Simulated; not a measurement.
# SiC: response to a displaced atom

Aim: deform SiC (atom 2 (C) moved by (0.120, 0.000, 0.000) Å) and compute stress, forces and field gradients with LAPW, PAW and all-electron datasets made for the crystal.

The COD entry's cell or inner coordinates are ideal or old and differ from later refinements, so a difference from it is no clean test against experiment.

Program: an electronic-structure code. Level of theory: DFT PBE, scalar-relativistic. These are calculated values, not measurements.

### 1 The starting structure

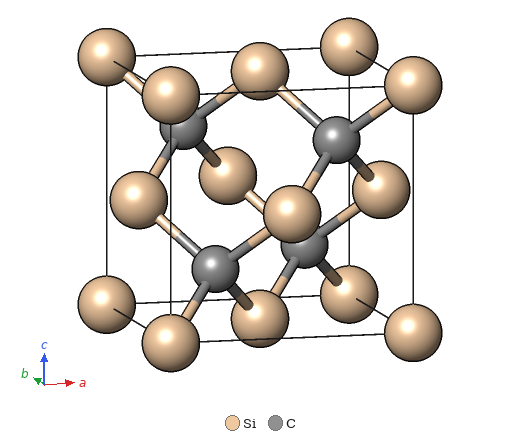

Start, viewed slightly off an axis; silicon light orange, carbon grey. Atoms on the faces are drawn again on the opposite ones. The cell drawn here is the conventional one.

Coordinates:

```
CELL_PARAMETERS angstrom
0.00000 2.17400 2.17400
2.17400 0.00000 2.17400
2.17400 2.17400 0.00000
ATOMIC_POSITIONS crystal
Si 0.00000 0.00000 0.00000
C 0.75000 0.75000 0.75000
```

Atoms are numbered in the order of the input: Si1, C2.

### 2 The deformed structure

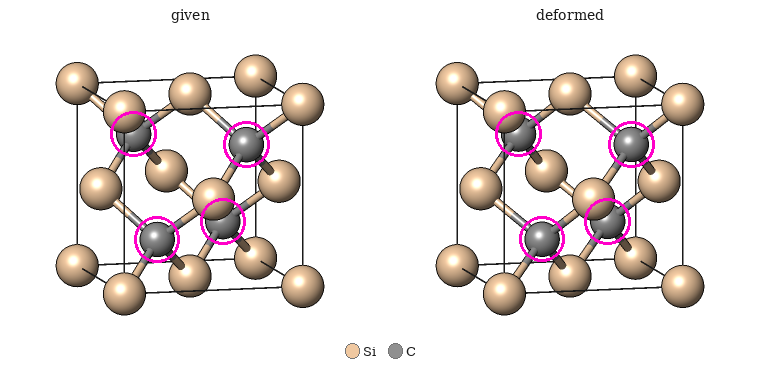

Given and deformed, at one scale; the moved atom is ringed.

Space group F-43m before, Imm2 after.

### 3 LAPW, all electrons

Contents of input.yaml:

```yaml
crystal:
  lattice:
    - [0.0, 2.174, 2.174]
    - [2.174, 0.0, 2.174]
    - [2.174, 2.174, 0.0]
  atoms:
    - { symbol: Si, position: [0.0, 0.0, 0.0] }
    - { symbol: C, position: [0.722401104, 0.777598896, 0.777598896] }
kpoints:
  mp_grid: { grid: [14, 14, 14] }
scf:
  occupations: { method: fermi_dirac, width: 0.05 }
hamiltonian:
  xc: pbe
  pseudopotentials: { kind: all_electron, lapw: { basis_error: 0.001 } }
output:
  forces: true
  stress: true
  eigenvalues: true
```

What it wrote, cut to the lines that bear on the results:

```text
LAPW: plane waves up to 9.980 Å⁻¹, error target 1.0e-3 eV per atom; small_component_spin mean_spin; C in spheres of 0.846 Å, 6 of its electrons in bands, Dirac shells []; Si in spheres of 0.970 Å, 12 of its electrons in bands, Dirac shells []
[...]
Pseudopotentials: kind: all_electron
Pseudopotential: Si, LAPW, valence charge 12, Koelling and Harmon's equation, gaussian nucleus
Pseudopotential: C, LAPW, valence charge 6, Koelling and Harmon's equation, gaussian nucleus
Functional definition: PBE
[...]
Crystal: 2 atoms, lattice volume = 20.550 Å³
Basis set: ecut = 379.4459322916945 eV, 331 PW (Γ), exchange–correlation at level 2
Bands: 13, of which v1, the nominal top of the filled ones, is band 9 counted from 1 (8 counted from 0)
Symmetry: 4 space group operations
Space group: Imm2 (ITA 44), of the structure as read, at distance tolerance 2.7e-5 Å
k-points: 428 of 2744 (time reversal used)
[...]
SCF iter   1: F=—  HF=-8931.297618 eV  |F-HF|=—  |Δ(HF+E_count)|=         —  Δρ=1.46e-1  dr2=5.20e0  ethr=2.89e-2  ⟨swp⟩=2.0  Hψ=38744  notcnv=0
[...]
the basis was enlarged: its passes take 271.4 KiB over the memory plan, 1 of 1 planned eigensolver slots
[...]
SCF iter   7: F=-8929.392088 eV  HF=-8929.392088 eV  |F-HF|=1.82e-10  |Δ(HF+E_count)|=   5.28e-8  Δρ=3.01e-6  dr2=7.92e-10  ethr=1.78e-9  ⟨swp⟩=3.0  Hψ=14536  notcnv=0
[...]
SCF converged after 7 iterations
Free energy (F): -8929.392088 eV
[...]
E sigma→0 (E₀):  -8929.392087 eV
Entropy (-TS):   -0.000001 eV (-0.000 meV/atom)
Fermi energy:    11.773205 eV
[...]
--- Forces (eV/Å), atoms counted from 1 ---
  atom   1  Si     2.29634801     0.00000000    -0.00000000
  atom   2  C     -2.29634953    -0.00000000     0.00000000
[...]
--- Stress (GPa, compression-positive) ---
        4.739707      -0.000000      -0.000000
       -0.000000       7.481991       8.262117
       -0.000000       8.262117       7.481991
  P = ⅓ Tr σ = 6.5679 GPa (65.679 kbar)
--- Band table (eV; the first three rows and the last of 428) ---
  k-point 0: bands = ["-252.6482", "-122.3007", "-78.3646", "-78.3443", "-78.3144", "-4.6154", "10.2410", "10.8825", "11.3711", "17.0870", "18.0259", "18.1912", "18.4789"]
[...]
```

Run time: 68 s. Hardware: 1 thread, shared host.

This run gives: pressure 6.57 GPa; gap on the k mesh 0.79 eV; largest force 2.296 eV/Å.

### 4 Frozen-core PAW

input.yaml: that of step 3 with these lines changed.

```diff
@@ -14,3 +14,3 @@
   xc: pbe
-  pseudopotentials: { kind: all_electron, lapw: { basis_error: 0.001 } }
+  pseudopotentials: { kind: paw }
 output:
@@ -19 +19,2 @@
   eigenvalues: true
+  efg: { contact_densities: true }
```

What it wrote, cut to the lines that bear on the results:

```text
[...]
Pseudopotentials: kind: paw
Pseudopotential: Si, paw, valence charge 4, recommended cutoff 420 eV (normal)
Pseudopotential: C, paw, valence charge 4, recommended cutoff 420 eV (normal)
[... 1 set-up line as earlier in the session ...]
[...]
Crystal: 2 atoms, lattice volume = 20.550 Å³
Basis set: ecut = 420 eV, 411 PW (Γ), exchange–correlation on 48×48×48 points (8 copies of the dense FFT grid, shifted against one another)
Bands: 8, of which v1, the nominal top of the filled ones, is band 4 counted from 1 (3 counted from 0)
[... 2 set-up lines as earlier in the session ...]
k-points: 428 of 2744 (time reversal used)
[...]
SCF iter   1: F=—  HF=-887.014272 eV  |F-HF|=—  |Δ(HF+E_count)|=         —  Δρ=2.19e-3  dr2=8.91e-4  ethr=1.77e-3  ⟨swp⟩=5.6  Hψ=28168  notcnv=0
[...]
Entropy (-TS):   -0.000001 eV (-0.000 meV/atom)
Fermi energy:    10.485292 eV
[...]
--- Forces (eV/Å), atoms counted from 1 ---
  atom   1  Si     2.29835666     0.00000000    -0.00000000
  atom   2  C     -2.29836810    -0.00000000     0.00000000
[...]
--- Stress (GPa, compression-positive) ---
        4.737368       0.000000      -0.000000
        0.000000       7.485759       8.284422
       -0.000000       8.284422       7.485759
  P = ⅓ Tr σ = 6.5696 GPa (65.696 kbar)
--- PAW observables at the nuclei: V_zz in 10²¹ V/m², potentials from the cell's mean, atoms counted from 1 ---
  atom   1  Si V_zz =    -3.253944   η = 0.7459   by run symmetry: allowed
            electrostatic potential = -1362.285477 V   contact ρ = 12807.036440 e/Å³
  atom   2  C  V_zz =    -0.109580   η = 0.3181   by run symmetry: allowed
            electrostatic potential = -418.824360 V   contact ρ = 866.943319 e/Å³
--- Band table (eV; the first three rows and the last of 428) ---
  k-point 0: bands = ["-5.9024", "8.9542", "9.5945", "10.0819", "15.7897", "16.7450", "16.9103", "17.1973"]
[...]
```

It took 9.5 s on 1 thread, shared host.

In short: pressure 6.57 GPa; gap on the k mesh 0.80 eV; largest force 2.298 eV/Å; Vzz Si1 -3.25 (η = 0.75), C2 -0.11 (η = 0.32) (10²¹ V/m²).

### 5 Datasets made for this crystal

input.yaml: that of step 4 with these lines changed.

```diff
@@ -14,3 +14,3 @@
   xc: pbe
-  pseudopotentials: { kind: paw }
+  pseudopotentials: { kind: all_electron, datasets: crystal }
 output:
```

What it wrote, cut to the lines that bear on the results:

```text
[...]
[... 1 set-up line as earlier in the session ...]
Pseudopotential: Si, paw, valence charge 12, recommended cutoff 360 eV (normal), Koelling and Harmon's equation, gaussian nucleus
Pseudopotential: C, paw, valence charge 4, recommended cutoff 360 eV (normal), Koelling and Harmon's equation, gaussian nucleus
[... 1 set-up line as earlier in the session ...]
[...]
Crystal: 2 atoms, lattice volume = 20.550 Å³
Basis set: ecut = 360 eV, 331 PW (Γ), exchange–correlation on 48×48×48 points (8 copies of the dense FFT grid, shifted against one another)
Bands: 8, of which v1, the nominal top of the filled ones, is band 4 counted from 1 (3 counted from 0)
[... 2 set-up lines as earlier in the session ...]
k-points: 428 of 2744 (time reversal used)
[...]
--- Forces (eV/Å), atoms counted from 1 ---
  atom   1  Si     2.29637324     0.00000000    -0.00000000
  atom   2  C     -2.29638519    -0.00000000     0.00000000
[...]
--- Stress (GPa, compression-positive) ---
        4.736745      -0.000000      -0.000000
       -0.000000       7.478354       8.260308
       -0.000000       8.260308       7.478354
  P = ⅓ Tr σ = 6.5645 GPa (65.645 kbar)
  It holds what live shells' own plane waves past their cutoff add
--- PAW observables at the nuclei: V_zz in 10²¹ V/m², potentials from the cell's mean, atoms counted from 1 ---
  atom   1  Si V_zz =    -3.197297   η = 0.7448   by run symmetry: allowed
            electrostatic potential = -1362.073896 V   contact ρ = 12816.011204 e/Å³
  atom   2  C  V_zz =    -0.142206   η = 0.4246   by run symmetry: allowed
            electrostatic potential = -418.826479 V   contact ρ = 867.087520 e/Å³
--- Band table (eV; the first three rows and the last of 428) ---
  k-point 0: bands = ["-4.6155", "10.2408", "10.8824", "11.3711", "17.0871", "18.0259"]
[...]
```

Run time: 29 s. Hardware: 1 thread, shared host.

In short: pressure 6.56 GPa; gap on the k mesh 0.79 eV; largest force 2.296 eV/Å; Vzz Si1 -3.20 (η = 0.74), C2 -0.14 (η = 0.42) (10²¹ V/m²).

### 6 Stress and forces compared

Stress (GPa, compression positive):

| method | xx | yy | zz | yz | xz | xy |
| --- | --- | --- | --- | --- | --- | --- |
| LAPW | 4.74 | 7.48 | 7.48 | 8.26 | 0.00 | 0.00 |
| PAW | 4.74 | 7.49 | 7.49 | 8.28 | 0.00 | 0.00 |
| crystal datasets | 4.74 | 7.48 | 7.48 | 8.26 | 0.00 | 0.00 |

Forces (eV/Å):

| atom | LAPW x | LAPW y | LAPW z | PAW x | PAW y | PAW z | crystal datasets x | crystal datasets y | crystal datasets z |
| --- | --- | --- | --- | --- | --- | --- | --- | --- | --- |
| Si1 | 2.296 | 0.000 | 0.000 | 2.298 | 0.000 | 0.000 | 2.296 | 0.000 | 0.000 |
| C2 | -2.296 | 0.000 | 0.000 | -2.298 | 0.000 | 0.000 | -2.296 | 0.000 | 0.000 |

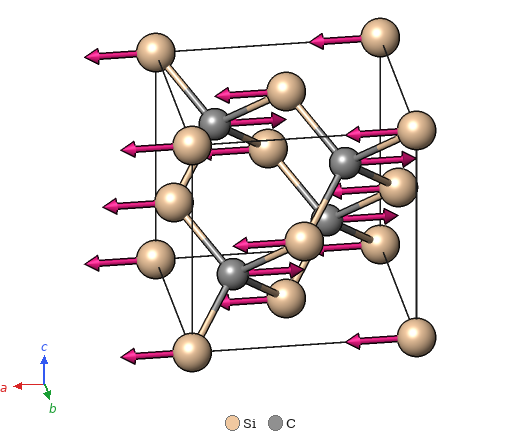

Forces of the LAPW run as arrows; the longest is 2.296 eV/Å.

```
          method  pressure (GPa)  gap on the k mesh (eV)  largest force (eV/Å)  Vzz Si1 (10²¹ V/m²)  Vzz C2 (10²¹ V/m²)  SCF cycles, all passes   time
            LAPW            6.57                    0.79                 2.296                    –                   –                       7   68 s
             PAW            6.57                    0.80                 2.298                -3.25               -0.11                       6  9.5 s
crystal datasets            6.56                    0.79                 2.296                -3.20               -0.14                       8   29 s
```

### 7 Summary of results

| quantity | value |
| --- | --- |
| pressure | LAPW 6.57, PAW 6.57, crystal datasets 6.56 GPa |
| largest shear or deviatoric stress (LAPW) | 8.26 GPa |
| force on C2 along the move | -2.296 eV/Å |

C2 feels a force against its move, a stiffness of 19.14 eV/Å² with all periodic images moving together. No run of the undeformed cell stands beside it, so the pressure holds what the given cell had before the change. PAW: stress within 0.02 GPa of LAPW, forces within 2 meV/Å. Crystal datasets: stress within 0.01 GPa of LAPW, forces within 1 meV/Å.
